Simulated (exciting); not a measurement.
Consider LuCuS2, space group P3m1.

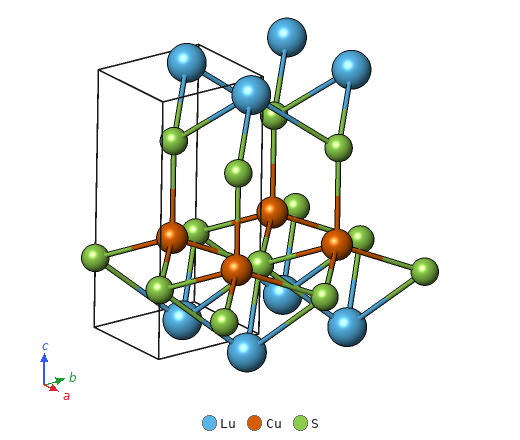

The structure (lutetium blue, copper orange, sulfur green). 2×2×1 cells are drawn. Some periodic images of atoms are drawn too.

```xyz
4
Lattice="3.8300 0.0000 0.0000 -1.9150 3.3168 0.0000 0.0000 0.0000 6.0658" Properties=species:S:1:pos:R:3 pbc="T T T"
Lu    0.0000    2.2112    0.0174
Cu    1.9150    1.1056    2.4122
S     0.0000    0.0000    1.6319
S     1.9150    1.1056    4.6915
```

Absorber: atom 2, with 1 S at 2.28 Å and 3 S at 2.34 Å (distorted tetrahedral, site symmetry 3m). Method: exciting, all-electron LAPW+lo, LDA, exchange and screened direct term (singlet BSE), 4×4×2 shifted k points, 33 conduction bands, |G+q| up to 3 bohr⁻¹ (2 in the exchange term), full RPA screening with nempty = 59, Lorentzian half width 0.45 eV.

What does the Cu L₃ spectrum look like, and is there a bound core exciton?

Bound core exciton? Undecided on this mesh: the first bright state (over 5 % of the brightest) lies at -0.39 eV from the Kohn–Sham onset and at -0.45 eV from the lowest bare transition of its own mesh. Maxima (height): -0.2 eV (1.00), 3.4 eV (0.56), 5.8 eV (0.54), 8.0 eV (0.44), 11.0 eV (0.41), 17.4 eV (0.39) and 19.1 eV (0.40); 1 lower ones aren't listed.

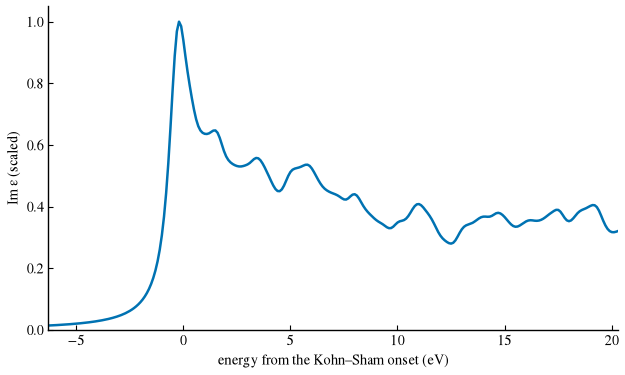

Energy from the Kohn–Sham onset, core level to the lowest empty state found on the meshes used; Im ε in relative units.

With 32 k points the binding energies are rough, and fine structure above the first lines is partly noise of the mesh. Exchange and the short-range direct term aren't converged in the kernel cutoff. The zero comes from the unshifted 5×5×2 ground-state mesh; it is exact only where the band minimum lies on that mesh. The conduction states carry no spin here, so the exchange coupling to the spinor core hole is only partly held. This core level is treated alone, with no coupling to its spin–orbit partner. The structure is a Materials Project entry, computed there, and may be a hypothetical form.

Wall times in the study that this comes from, which may hold more runs than are used here (exciting, LDA, LAPW, LuCuS2, 4 atoms), all on 2 MPI ranks of Intel Xeon Platinum 8488C (Sapphire Rapids), shared host:

| run | k-mesh | empty bands | runs | wall time |
| --- | --- | --- | --- | --- |
| SCF | 5×5×2 | – | 2 | 52 to 58 s each |
| core-level BSE | 4×4×2 | 33 | 1 | 18 min |

Each time is that of one step. Some steps read the files of earlier runs, which need not all be listed here.

[Banner, clock and machine lines of the logs are left out without a mark of their own.]

[Logs are printed without paths, hosts, clocks, repeated set-up lines and the standing remarks that a program may print on its own settings, such as how far it seeks lower states.]

[Hosts, paths, dates, database ids (printed as entryN), source tags and the programs' standing remarks are cut or masked in the printed files.]
